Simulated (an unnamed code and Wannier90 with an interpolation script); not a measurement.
# Density of states of BAs: LDA and G₀W₀

BAs (space group F4̄3m, No. 216), with a = 4.777 Å. LDA levels and G₀W₀ quasiparticle levels, both computed with the unnamed code and interpolated to a dense mesh through Wannier functions; each level is drawn as a Gaussian (σ = 0.31 eV), and only the bands next to the gap are shown, the empty ones as far up as the interpolation can be trusted.

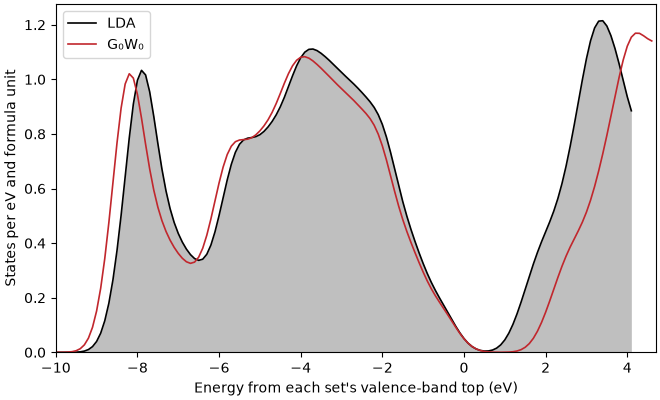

The quasiparticle correction widens the gap from 1.13 to 1.78 eV. The filled bands in the plot are 8.74 eV wide in LDA and 8.96 eV in G₀W₀. With larger bases and denser meshes the G₀W₀ gap would still shift a little. It also depends on the LDA levels that it starts from.

Measured cost of this study's runs, whether or not they are used above (LDA, BAs, 2 atoms, k-mesh 8×8×8), on shared hosts:

| program | run | cutoff | empty bands | screening cutoff | frequencies | hardware | wall time |
| --- | --- | --- | --- | --- | --- | --- | --- |
| unnamed code | G0W0 | 420 eV | 125 | 160 eV | contour deformation | 14 threads of Arm Neoverse V2 | 1.9 min |

Each time is that of one step. Some steps read the files of earlier runs, which need not all be listed here.
